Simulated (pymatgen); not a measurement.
# X-ray and neutron powder patterns of Sr₄V₃O₁₀

Sr₄V₃O₁₀, tetragonal, space group I4/mmm (No. 139), with a = 3.899 Å and c = 28.198 Å (computed by DFT). The two patterns below are simulations from the same structure, for X-rays of 1.2398 Å and neutrons of 1.594 Å (without magnetic scattering). The axis Q = 4π sin θ/λ doesn’t depend on the wavelength, so lines of the same planes stand at the same place.

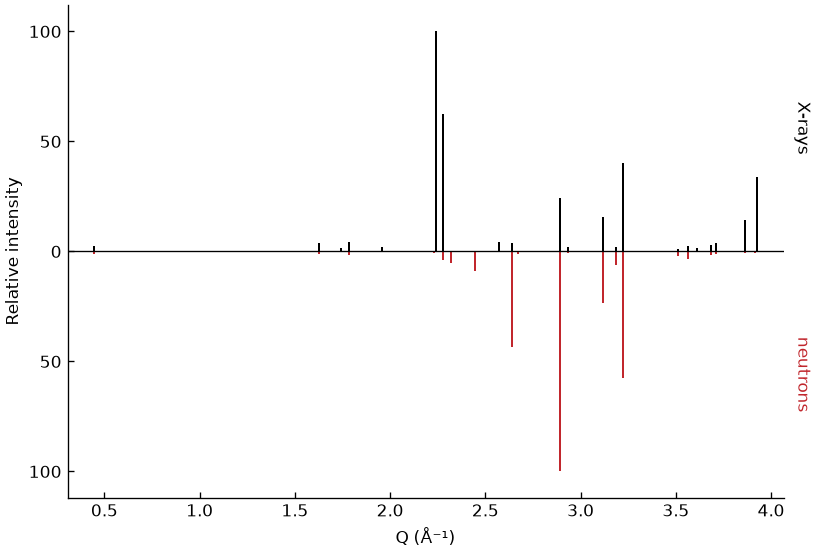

In the range that both cover, (107) (d = 2.802 Å) is the strongest line with X-rays and (118) (d = 2.172 Å) with neutrons. (118) goes from 24 % with X-rays to 100 % with neutrons. (110) goes from 62 % with X-rays to 4 % with neutrons. X-rays scatter from electrons, so Sr with 38 of them outweighs O with 8, and the atoms' scattering falls off towards high Q. Neutrons scatter from nuclei, without such a fall-off, and with scattering lengths that have nothing to do with the number of electrons: 7.0 fm for Sr, −0.4 fm for V and 5.8 fm for O. The negative sign of V means a phase opposite to that of the other nuclei. The X-ray pattern was computed with B factors of 1.1 to 1.7 Å², the neutron pattern with B factors of 0.9 to 1.2 Å². Both patterns are scaled to their strongest line in the range shown, and some weak lines are left out. Whether Sr₄V₃O₁₀ takes this structure at room conditions isn't tested here.

What the underlying runs cost (pymatgen, Sr4V3O10), all on 1 thread of Arm Neoverse V2, shared host:

| run | wall time |
| --- | --- |
| X-ray powder pattern | 1.3 s |
| neutron powder pattern | 1.3 s |
